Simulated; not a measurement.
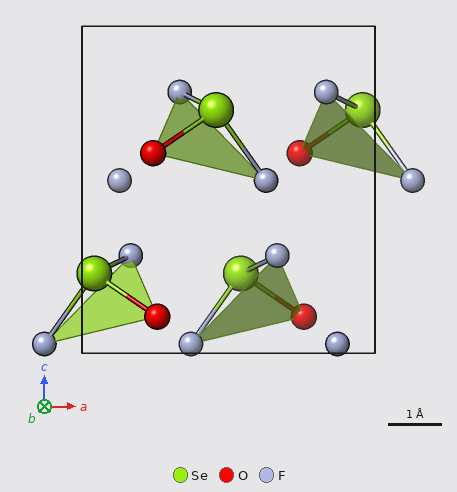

*The input geometry (polyhedral view of the cell of the calculation, along the b axis; polyhedra are completed across the faces of the cell). An atom can appear more than once, as a periodic image.*

# Geometry relaxation of SeOF$_{2}$ (part 1 of 2)

The run: geometry relaxation of SeOF$_{2}$ (16 atoms in the cell). Method and program: DFT PBE+D3(BJ), scalar-relativistic, plane waves, PAW, no spin polarisation.

The structure derives from an entry of the Crystallography Open Database.

### The program's output
```
Engine: dft, x86_64-unknown-linux-gnu
Pseudopotentials: kind: paw
Pseudopotential: Se, paw, valence charge 16, recommended cutoff 420 eV (normal), Se.paw
Pseudopotential: O, paw, valence charge 6, recommended cutoff 420 eV (normal), O.paw
Pseudopotential: F, paw, valence charge 7, recommended cutoff 420 eV (normal), F.paw
Functional definition: PBE
  parameter kappa = 0.804
  parameter beta = 0.06672455060314922
  exchange = pbe_x(kappa = kappa, mu = beta*pi^2/3)
  correlation = pbe_c(beta = beta)
Crystal: 16 atoms, lattice volume = 266.489 Å³
Basis set: ecut = 420 eV, 5215 PW (Γ), exchange–correlation on 80×108×90 points (8 copies of the dense FFT grid, shifted against one another)
Bands: 88, of which v1, the nominal top of the filled ones, is band 72 counted from 1 (71 counted from 0)
Symmetry: 4 space group operations
Space group: Pca21 (ITA 29), of the structure as read, at distance tolerance 6.4e-5 Å
k-points: 27 of 64 (time reversal used)
Non-local potential: Se, projectors of the file, l = 0: 2, l = 1: 2, l = 2: 3, l = 3: 1
Non-local potential: O, projectors of the file, l = 0: 2, l = 1: 2, l = 2: 1
Non-local potential: F, projectors of the file, l = 0: 2, l = 1: 2, l = 2: 1
PAW form: soft (Blöchl's): semilocal exchange-correlation on the pseudo side does not see the compensation charge
PAW one-centre angular grid: Se, 590 points (default); XC on 64 Gauss nodes
PAW one-centre angular grid: O, 110 points (default); XC on 64 Gauss nodes
PAW one-centre angular grid: F, 110 points (default); XC on 64 Gauss nodes
Initial density: superposition of atomic densities (neutral atoms: chi_scale 0, normalization atom), corrected by the library's trained network
Initial wavefunctions: pseudopotential atomic-orbital guess
Functional: x = pbe(κ = 0.804, μ = 0.2195149727645171), c = pbe(β = 0.06672455060314922)
SCF iter   1: F=—  HF=-30604.575052 eV  |F-HF|=—  |Δ(HF+E_count)|=         —  Δρ=2.90e-3  dr2=2.06e-2  ethr=1.77e-3  ⟨swp⟩=5.7  Hψ=9389  notcnv=0  defer=33
preconditioner: auto → Resta (q_TF=auto, 2.462 Å⁻¹)  ε∞=3.5  [insulator: Δε(μ)=4.024 eV  Ē_g=14.792 eV  σ=0.020 eV  W_gap=1.00  n_scr=72 (ndim 8)  ℏωp=23.2 eV  f_vac=0.255  D(μ)=0.00/eV (n_scr^D=0)  ε∞_Penn≈3.5]
SCF iter   2: F=—  HF=-30604.576543 eV  |F-HF|=—  |Δ(HF+E_count)|=   1.49e-3  Δρ=1.65e-3  dr2=3.81e-3  ethr=1.43e-5  ⟨swp⟩=3.0  Hψ=4922  notcnv=0  defer=216
SCF iter   3: F=—  HF=-30604.577283 eV  |F-HF|=—  |Δ(HF+E_count)|=   7.40e-4  Δρ=7.71e-4  dr2=1.45e-3  ethr=2.65e-6  ⟨swp⟩=2.0  Hψ=3347  notcnv=0  defer=216
SCF iter   4: F=—  HF=-30604.577658 eV  |F-HF|=—  |Δ(HF+E_count)|=   3.75e-4  Δρ=2.46e-4  dr2=1.50e-4  ethr=1.00e-6  ⟨swp⟩=2.0  Hψ=3448  notcnv=0  defer=216
SCF iter   5: F=—  HF=-30604.577664 eV  |F-HF|=—  |Δ(HF+E_count)|=   5.98e-6  Δρ=1.00e-4  dr2=2.51e-5  ethr=1.04e-7  ⟨swp⟩=2.0  Hψ=3348  notcnv=0  defer=216
SCF iter   6: F=—  HF=-30604.577549 eV  |F-HF|=—  |Δ(HF+E_count)|=   1.15e-4  Δρ=3.47e-5  dr2=3.19e-6  ethr=1.74e-8  ⟨swp⟩=2.0  Hψ=3122  notcnv=0  defer=216
SCF iter   7: F=—  HF=-30604.577551 eV  |F-HF|=—  |Δ(HF+E_count)|=   1.74e-6  Δρ=1.83e-5  dr2=6.56e-7  ethr=2.22e-9  ⟨swp⟩=2.0  Hψ=3177  notcnv=0  defer=216
SCF iter   8: F=—  HF=-30604.577551 eV  |F-HF|=—  |Δ(HF+E_count)|=   2.29e-7  Δρ=9.20e-6  dr2=1.59e-7  ethr=4.56e-10  ⟨swp⟩=2.0  Hψ=3564  notcnv=0  defer=216
SCF iter   9: F=-30604.577551 eV  HF=-30604.577551 eV  |F-HF|=1.30e-8  |Δ(HF+E_count)|=   3.62e-8  Δρ=1.66e-6  dr2=8.30e-9  ethr=6.94e-11  ⟨swp⟩=9.4  Hψ=9425  notcnv=0
SCF 1 converged in 9 iterations: F = -30604.577551 eV  dr2 = 8.30e-9
  greatest PAW one-centre occupation: 1.000 electrons in one spin orbital (limit 2), on the Se atom at site 3 (counted from 0), in its partial waves of l = 2
relax step   1: F+E_penalty+E_count = -30604.57755142 eV  Δ(F+E_penalty+E_count) = +0.000e0 eV  max|allowed force component| = 2.703e-2 eV/Å  Δτ_max = 0.0000 Å  P = +0.106 GPa  Ω = 266.489 Å³  (9 SCF iters, dr2 threshold 1.00e-7 eV, accepted)
Crystal: 16 atoms, lattice volume = 267.891 Å³
Basis set: ecut = 420 eV, 5219 PW (Γ), exchange–correlation on 80×108×90 points (8 copies of the dense FFT grid, shifted against one another)
Initial density: handed on by an earlier stage of this run
Initial wavefunctions: those handed on with the density
iter 1 solved again at ethr=6.50e-6 eV; its pass at ethr=3.10e-3 eV (dr2=9.36e-3 eV) is discarded
SCF iter   1: F=—  HF=-30604.575564 eV  |F-HF|=—  |Δ(HF+E_count)|=         —  Δρ=3.42e-3  dr2=9.42e-3  ethr=6.50e-6  ⟨swp⟩=3.0  Hψ=11393  notcnv=0
preconditioner: auto → Resta (q_TF=auto, 2.460 Å⁻¹)  ε∞=3.4  [insulator: Δε(μ)=4.023 eV  Ē_g=14.813 eV  σ=0.020 eV  W_gap=1.00  n_scr=70 (ndim 8)  ℏωp=23.1 eV  f_vac=0.260  D(μ)=0.00/eV (n_scr^D=0)  ε∞_Penn≈3.4]
SCF iter   2: F=—  HF=-30604.574720 eV  |F-HF|=—  |Δ(HF+E_count)|=   8.44e-4  Δρ=1.76e-3  dr2=1.96e-3  ethr=6.50e-6  ⟨swp⟩=2.1  Hψ=3090  notcnv=0
SCF iter   3: F=—  HF=-30604.574692 eV  |F-HF|=—  |Δ(HF+E_count)|=   2.76e-5  Δρ=7.63e-4  dr2=7.20e-4  ethr=1.36e-6  ⟨swp⟩=2.0  Hψ=3406  notcnv=0
SCF iter   4: F=—  HF=-30604.574665 eV  |F-HF|=—  |Δ(HF+E_count)|=   2.79e-5  Δρ=1.17e-4  dr2=2.52e-5  ethr=5.00e-7  ⟨swp⟩=2.0  Hψ=2623  notcnv=0
SCF iter   5: F=—  HF=-30604.574569 eV  |F-HF|=—  |Δ(HF+E_count)|=   9.52e-5  Δρ=7.66e-5  dr2=1.18e-5  ethr=1.75e-8  ⟨swp⟩=2.2  Hψ=3597  notcnv=0
SCF iter   6: F=—  HF=-30604.574567 eV  |F-HF|=—  |Δ(HF+E_count)|=   2.25e-6  Δρ=1.79e-5  dr2=5.42e-7  ethr=8.20e-9  ⟨swp⟩=2.9  Hψ=4206  notcnv=0
SCF iter   7: F=—  HF=-30604.574568 eV  |F-HF|=—  |Δ(HF+E_count)|=   5.12e-7  Δρ=1.06e-5  dr2=1.93e-7  ethr=9.85e-11  ⟨swp⟩=5.8  Hψ=9609  notcnv=0
SCF iter   8: F=-30604.574568 eV  HF=-30604.574568 eV  |F-HF|=4.87e-9  |Δ(HF+E_count)|=   2.77e-8  Δρ=2.06e-6  dr2=8.76e-9  ethr=9.85e-11  ⟨swp⟩=4.0  Hψ=7399  notcnv=0
SCF 2 converged in 8 iterations: F = -30604.574568 eV  dr2 = 8.76e-9
  greatest PAW one-centre occupation: 1.000 electrons in one spin orbital (limit 2), on the Se atom at site 2 (counted from 0), in its partial waves of l = 2
relax step   2: F+E_penalty+E_count = -30604.57456753 eV  Δ(F+E_penalty+E_count) = +2.984e-3 eV  max|allowed force component| = 5.161e-2 eV/Å  Δτ_max = 0.0138 Å  P = -0.009 GPa  Ω = 267.891 Å³  energy of the carried Pulay correction = -4.994e-3 eV  (8 SCF iters, dr2 threshold 1.42e-7 eV, accepted)
Crystal: 16 atoms, lattice volume = 268.190 Å³
Basis set: ecut = 420 eV, 5235 PW (Γ), exchange–correlation on 80×108×90 points (8 copies of the dense FFT grid, shifted against one another)
iter 1 solved again at ethr=2.19e-6 eV; its pass at ethr=3.10e-3 eV (dr2=3.16e-3 eV) is discarded
SCF iter   1: F=—  HF=-30604.574357 eV  |F-HF|=—  |Δ(HF+E_count)|=         —  Δρ=2.03e-3  dr2=3.16e-3  ethr=2.19e-6  ⟨swp⟩=3.0  Hψ=9750  notcnv=0
preconditioner: auto → Resta (q_TF=auto, 2.460 Å⁻¹)  ε∞=3.4  [insulator: Δε(μ)=4.012 eV  Ē_g=14.810 eV  σ=0.020 eV  W_gap=1.00  n_scr=70 (ndim 8)  ℏωp=23.1 eV  f_vac=0.261  D(μ)=0.00/eV (n_scr^D=0)  ε∞_Penn≈3.4]
SCF iter   2: F=—  HF=-30604.573879 eV  |F-HF|=—  |Δ(HF+E_count)|=   4.77e-4  Δρ=1.01e-3  dr2=7.12e-4  ethr=2.19e-6  ⟨swp⟩=3.0  Hψ=3725  notcnv=0
SCF iter   3: F=—  HF=-30604.573912 eV  |F-HF|=—  |Δ(HF+E_count)|=   3.31e-5  Δρ=4.43e-4  dr2=4.53e-4  ethr=4.94e-7  ⟨swp⟩=2.4  Hψ=3897  notcnv=0
SCF iter   4: F=—  HF=-30604.573843 eV  |F-HF|=—  |Δ(HF+E_count)|=   6.98e-5  Δρ=9.51e-5  dr2=1.64e-5  ethr=3.14e-7  ⟨swp⟩=2.1  Hψ=2805  notcnv=0
SCF iter   5: F=—  HF=-30604.573764 eV  |F-HF|=—  |Δ(HF+E_count)|=   7.85e-5  Δρ=5.57e-5  dr2=6.66e-6  ethr=1.14e-8  ⟨swp⟩=2.0  Hψ=3564  notcnv=0
SCF iter   6: F=—  HF=-30604.573763 eV  |F-HF|=—  |Δ(HF+E_count)|=   1.27e-6  Δρ=1.24e-5  dr2=2.26e-7  ethr=4.63e-9  ⟨swp⟩=2.0  Hψ=3306  notcnv=0
SCF iter   7: F=-30604.573763 eV  HF=-30604.573763 eV  |F-HF|=3.96e-8  |Δ(HF+E_count)|=   2.27e-7  Δρ=4.87e-6  dr2=4.53e-8  ethr=1.16e-10  ⟨swp⟩=5.1  Hψ=9799  notcnv=0
SCF 3 converged in 7 iterations: F = -30604.573763 eV  dr2 = 4.53e-8
relax step   3: F+E_penalty+E_count = -30604.57376295 eV  Δ(F+E_penalty+E_count) = +8.046e-4 eV  max|allowed force component| = 1.852e-2 eV/Å  Δτ_max = 0.0115 Å  P = -0.006 GPa  Ω = 268.190 Å³  energy of the carried Pulay correction = -6.059e-3 eV  (7 SCF iters, dr2 threshold 1.66e-7 eV, accepted)
Initial wavefunctions: pseudopotential atomic-orbital guess (no wavefunctions were taken with the density)
iter 1 solved again at ethr=7.73e-8 eV; its pass at ethr=3.10e-3 eV (dr2=1.11e-4 eV) is discarded
SCF iter   1: F=—  HF=-30604.574318 eV  |F-HF|=—  |Δ(HF+E_count)|=         —  Δρ=2.47e-4  dr2=6.26e-6  ethr=7.73e-8  ⟨swp⟩=3.3  Hψ=15375  notcnv=0
preconditioner: auto → Resta (q_TF=auto, 2.460 Å⁻¹)  ε∞=3.4  [insulator: Δε(μ)=4.016 eV  Ē_g=14.806 eV  σ=0.020 eV  W_gap=1.00  n_scr=70 (ndim 8)  ℏωp=23.1 eV  f_vac=0.261  D(μ)=0.00/eV (n_scr^D=0)  ε∞_Penn≈3.4]
SCF iter   2: F=—  HF=-30604.578756 eV  |F-HF|=—  |Δ(HF+E_count)|=   4.44e-3  Δρ=1.24e-4  dr2=1.65e-6  ethr=4.34e-9  ⟨swp⟩=2.0  Hψ=4208  notcnv=0
SCF iter   3: F=—  HF=-30604.580334 eV  |F-HF|=—  |Δ(HF+E_count)|=   1.58e-3  Δρ=3.40e-5  dr2=2.45e-7  ethr=1.14e-9  ⟨swp⟩=2.0  Hψ=3744  notcnv=0
SCF iter   4: F=—  HF=-30604.580451 eV  |F-HF|=—  |Δ(HF+E_count)|=   1.17e-4  Δρ=2.09e-6  dr2=8.68e-9  ethr=1.70e-10  ⟨swp⟩=2.1  Hψ=3779  notcnv=0
SCF iter   5: F=—  HF=-30604.580451 eV  |F-HF|=—  |Δ(HF+E_count)|=   3.05e-8  Δρ=1.07e-6  dr2=2.37e-9  ethr=6.03e-12  ⟨swp⟩=2.0  Hψ=4320  notcnv=0
SCF iter   6: F=—  HF=-30604.580451 eV  |F-HF|=—  |Δ(HF+E_count)|=   3.43e-9  Δρ=3.34e-7  dr2=2.99e-10  ethr=1.65e-12  ⟨swp⟩=2.0  Hψ=3233  notcnv=0
SCF iter   7: F=-30604.580451 eV  HF=-30604.580451 eV  |F-HF|=1.67e-10  |Δ(HF+E_count)|=  6.77e-10  Δρ=1.27e-7  dr2=4.69e-11  ethr=1.00e-12  ⟨swp⟩=4.0  Hψ=8316  notcnv=0
SCF 4 converged in 7 iterations: F = -30604.580451 eV  dr2 = 4.69e-11
  greatest PAW one-centre occupation: 1.000 electrons in one spin orbital (limit 2), on the Se atom at site 0 (counted from 0), in its partial waves of l = 2
relax step   4: F+E_penalty+E_count = -30604.58045085 eV  Δ(F+E_penalty+E_count) = -6.688e-3 eV  max|allowed force component| = 1.845e-2 eV/Å  Δτ_max = 0.0000 Å  P = +0.043 GPa  Ω = 268.190 Å³  stress off target by 9.10e-2 GPa  SCF on the basis re-selected at this cell (its energy is not comparable with the rows above)  (7 SCF iters)
basis re-selected at this cell: Δ(F+E_penalty+E_count) = -6.688e-3 eV, ΔP = +0.048 GPa vs the last step (what re-selecting the basis moved, of the pressure what is left beyond the Pulay correction that the steps carried, after the strain that the cell walked since its last selection, with what the two solves' SCF thresholds leave and, on support functions, any second-order correction that the steps lacked; it is no measure of the basis error at this ecutwfc). This SCF's stress stands 9.10e-2 GPa from its target on what of the cell is left free (relax.cell.stress_tol is 3.00e-2 GPa) and its largest allowed force component is 1.85e-2 eV/Å (relax.f_tol is 2.00e-2 eV/Å): not within both, so this SCF does not close the relaxation
Crystal: 16 atoms, lattice volume = 268.719 Å³
Basis set: ecut = 420 eV, 5243 PW (Γ), exchange–correlation on 80×108×90 points (8 copies of the dense FFT grid, shifted against one another)
iter 1 solved again at ethr=7.98e-7 eV; its pass at ethr=3.10e-3 eV (dr2=1.15e-3 eV) is discarded
SCF iter   1: F=—  HF=-30604.579178 eV  |F-HF|=—  |Δ(HF+E_count)|=         —  Δρ=1.22e-3  dr2=1.17e-3  ethr=7.98e-7  ⟨swp⟩=2.0  Hψ=9812  notcnv=0
preconditioner: auto → Resta (q_TF=auto, 2.459 Å⁻¹)  ε∞=3.4  [insulator: Δε(μ)=4.009 eV  Ē_g=14.803 eV  σ=0.020 eV  W_gap=1.00  n_scr=70 (ndim 8)  ℏωp=23.1 eV  f_vac=0.262  D(μ)=0.00/eV (n_scr^D=0)  ε∞_Penn≈3.4]
SCF iter   2: F=—  HF=-30604.579063 eV  |F-HF|=—  |Δ(HF+E_count)|=   1.15e-4  Δρ=6.30e-4  dr2=2.70e-4  ethr=7.98e-7  ⟨swp⟩=2.3  Hψ=2823  notcnv=0
SCF iter   3: F=—  HF=-30604.579053 eV  |F-HF|=—  |Δ(HF+E_count)|=   1.07e-5  Δρ=2.73e-4  dr2=1.21e-4  ethr=1.88e-7  ⟨swp⟩=2.0  Hψ=3345  notcnv=0
SCF iter   4: F=—  HF=-30604.579040 eV  |F-HF|=—  |Δ(HF+E_count)|=   1.28e-5  Δρ=4.13e-5  dr2=3.05e-6  ethr=8.42e-8  ⟨swp⟩=2.0  Hψ=2648  notcnv=0
SCF iter   5: F=—  HF=-30604.578966 eV  |F-HF|=—  |Δ(HF+E_count)|=   7.42e-5  Δρ=2.56e-5  dr2=1.36e-6  ethr=2.12e-9  ⟨swp⟩=2.0  Hψ=3564  notcnv=0
SCF iter   6: F=—  HF=-30604.578965 eV  |F-HF|=—  |Δ(HF+E_count)|=   2.67e-7  Δρ=6.36e-6  dr2=6.47e-8  ethr=9.48e-10  ⟨swp⟩=3.0  Hψ=4320  notcnv=0
SCF iter   7: F=-30604.578965 eV  HF=-30604.578965 eV  |F-HF|=2.11e-9  |Δ(HF+E_count)|=   6.45e-8  Δρ=1.71e-6  dr2=6.11e-9  ethr=1.44e-11  ⟨swp⟩=4.2  Hψ=7741  notcnv=0
SCF 5 converged in 7 iterations: F = -30604.578965 eV  dr2 = 6.11e-9
  greatest PAW one-centre occupation: 1.000 electrons in one spin orbital (limit 2), on the Se atom at site 1 (counted from 0), in its partial waves of l = 2
relax step   5: F+E_penalty+E_count = -30604.57896538 eV  Δ(F+E_penalty+E_count) = +1.485e-3 eV  max|allowed force component| = 1.199e-2 eV/Å  Δτ_max = 0.0062 Å  P = -0.008 GPa  Ω = 268.719 Å³  energy of the carried Pulay correction = -1.819e-3 eV  (7 SCF iters, dr2 threshold 2.07e-8 eV, accepted)
iter 1 solved again at ethr=7.12e-8 eV; its pass at ethr=3.10e-3 eV (dr2=1.03e-4 eV) is discarded
SCF iter   1: F=—  HF=-30604.579416 eV  |F-HF|=—  |Δ(HF+E_count)|=         —  Δρ=1.15e-4  dr2=1.00e-6  ethr=7.12e-8  ⟨swp⟩=3.3  Hψ=15375  notcnv=0
preconditioner: auto → Resta (q_TF=auto, 2.459 Å⁻¹)  ε∞=3.4  [insulator: Δε(μ)=4.010 eV  Ē_g=14.801 eV  σ=0.020 eV  W_gap=1.00  n_scr=70 (ndim 8)  ℏωp=23.1 eV  f_vac=0.262  D(μ)=0.00/eV (n_scr^D=0)  ε∞_Penn≈3.4]
SCF iter   2: F=—  HF=-30604.580643 eV  |F-HF|=—  |Δ(HF+E_count)|=   1.23e-3  Δρ=5.76e-5  dr2=2.68e-7  ethr=6.97e-10  ⟨swp⟩=2.0  Hψ=3879  notcnv=0
SCF iter   3: F=—  HF=-30604.581089 eV  |F-HF|=—  |Δ(HF+E_count)|=   4.46e-4  Δρ=1.23e-5  dr2=5.74e-8  ethr=1.86e-10  ⟨swp⟩=2.0  Hψ=3768  notcnv=0
SCF iter   4: F=—  HF=-30604.581105 eV  |F-HF|=—  |Δ(HF+E_count)|=   1.65e-5  Δρ=5.62e-7  dr2=5.75e-10  ethr=3.99e-11  ⟨swp⟩=2.0  Hψ=3672  notcnv=0
SCF iter   5: F=—  HF=-30604.581105 eV  |F-HF|=—  |Δ(HF+E_count)|=   1.14e-9  Δρ=2.88e-7  dr2=1.76e-10  ethr=1.00e-12  ⟨swp⟩=4.2  Hψ=8421  notcnv=0
SCF iter   6: F=-30604.581105 eV  HF=-30604.581105 eV  |F-HF|=2.55e-11  |Δ(HF+E_count)|=  5.35e-10  Δρ=1.39e-7  dr2=4.48e-11  ethr=1.00e-12  ⟨swp⟩=4.0  Hψ=7620  notcnv=0
SCF 6 converged in 6 iterations: F = -30604.581105 eV  dr2 = 4.48e-11
relax step   6: F+E_penalty+E_count = -30604.58110549 eV  Δ(F+E_penalty+E_count) = -2.140e-3 eV  max|allowed force component| = 1.198e-2 eV/Å  Δτ_max = 0.0000 Å  P = -0.002 GPa  Ω = 268.719 Å³  stress off target by 2.61e-2 GPa  SCF on the basis re-selected at this cell (its energy is not comparable with the rows above)  (6 SCF iters)
```

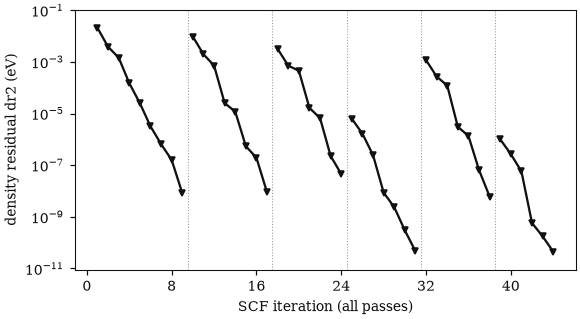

*Convergence of the self-consistent field: density residual dr2 against the SCF iteration. The dotted lines part the SCF passes of the relaxation: geometry steps, rejected trials and re-solves on a re-selected basis.*

The 6 passes take 6 to 9 iterations each, 44 in all.

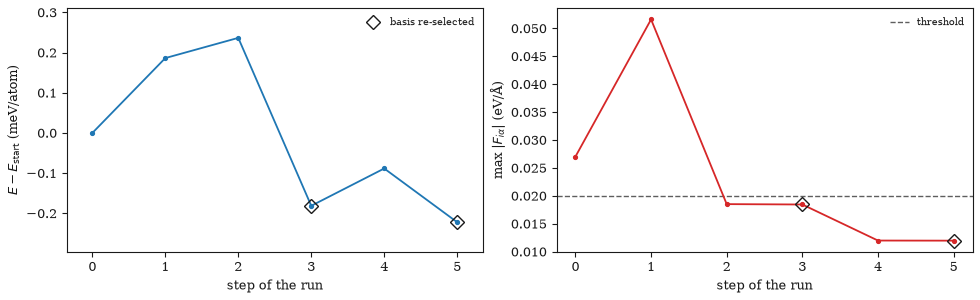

*Progress of the relaxation, step by step (the first geometry is step 0 here and step 1 in the log).*

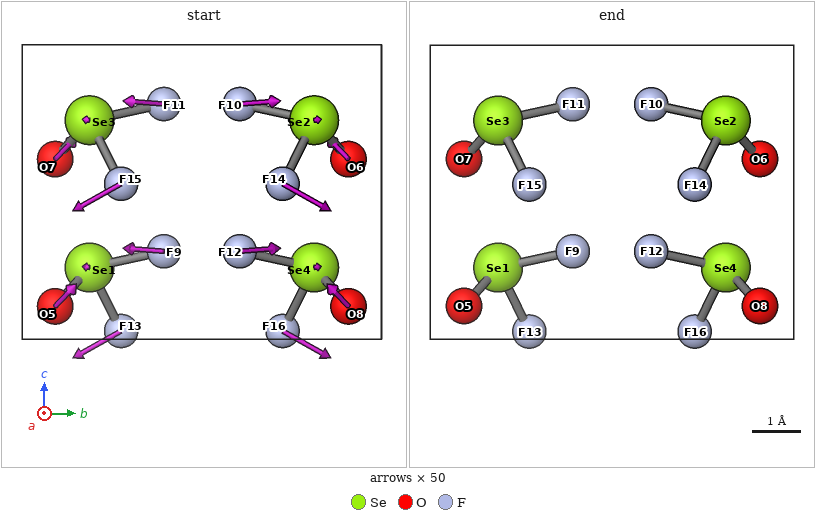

*Before (left) and after (right) the relaxation, at one scale (ball-and-stick view of the cell of the calculation, along the a axis). The pink arrows give the displacements (without the part carried along by the change of the cell), magnified 50 times.*

Over 3 geometry steps the energy falls by 0.1 meV per atom. Largest force component: 0.027 eV/Å at the start, 0.012 eV/Å at the end. The pressure goes from 0.11 to 0.00 GPa. 1 further SCF at an unchanged geometry re-selected the plane-wave basis for the new cell. The largest moves relative to the cell, 0.024 Å, are those of F13, F14, F15 and F16. By element the largest moves are F 0.024 Å, O 0.017 Å, Se 0.004 Å. The drawn cell changes as follows: a 5.599 → 5.587 Å (−0.2 %), b 7.620 → 7.711 Å (+1.2 %), c 6.246 → 6.237 Å (−0.1 %); the volume changes by +0.8 %. The space group stays Pca2_1 (No. 29). The energy change given includes the shifts at the re-selections in mid-walk, which come without any move. A last SCF at the same geometry on a re-selected plane-wave basis shifts the energy by −0.1 meV per atom. (Atoms are counted from 1 in the order of the input.)

```
basis re-selected at this cell: Δ(F+E_penalty+E_count) = -2.140e-3 eV, ΔP = +0.007 GPa vs the last step (what re-selecting the basis moved, of the pressure what is left beyond the Pulay correction that the steps carried, after the strain that the cell walked since its last selection, with what the two solves' SCF thresholds leave and, on support functions, any second-order correction that the steps lacked; it is no measure of the basis error at this ecutwfc). This SCF's stress stands 2.61e-2 GPa from its target on what of the cell is left free (relax.cell.stress_tol is 3.00e-2 GPa) and its largest allowed force component is 1.20e-2 eV/Å (relax.f_tol is 2.00e-2 eV/Å): within both
SCF converged after 6 iterations
Free energy (F): -30604.581105 eV
Harris-Foulkes:  -30604.581105 eV  (|F-HF|=2.55e-11)
Internal energy: -30604.581105 eV  (E = F + TS)
E sigma→0 (E₀):  -30604.581105 eV
Fermi energy:    3.224098 eV
--- Per-component energies (eV) ---
  E_band       = -2583.496836
  E_kinetic    = 2795.676207
  E_local      = -19835.682398  (includes V_loc(G=0)·N_el)
  E_nonlocal   = -1572.118607
  E_hartree    = 8712.908639
  E_xc         = -1335.559958
  E_vxc        = -1568.052387  (∫ρ·V_xc dr)
  E_paw        = -9898.729381  (= ΣΔE_a)
  E_vpaw       = 170.839781  (= ΣTr[D̂ρ^β])
  E_aug_tail   = 0.022949  (compensation charges beyond the density's cutoff)
  E_ewald      = -9469.556761
  E_disp       = -1.541795  (pairwise vdW)
  E_smearing   = -0.000000  (= −TS)
  E_closure    = 0.000000  (closes the sum)
  Σ components = -30604.581105   (vs F -30604.581105, Δ=0.00e0)
```

Time and hardware: the PBE+D3(BJ) cell relaxation behind this (16 atoms in its input) took 2.8 min (wall time) on 4 threads of Intel Xeon at 2.5 GHz (Skylake/Cascade Lake), with a peak memory of 1.1 GiB. Launch command: `dft run input.yaml --threads 4 --pin off --max-ram 9216MiB --backend cpu --events-out ev --progress --plain --runs-dir out`. The host was shared with other jobs. The program was a development build.
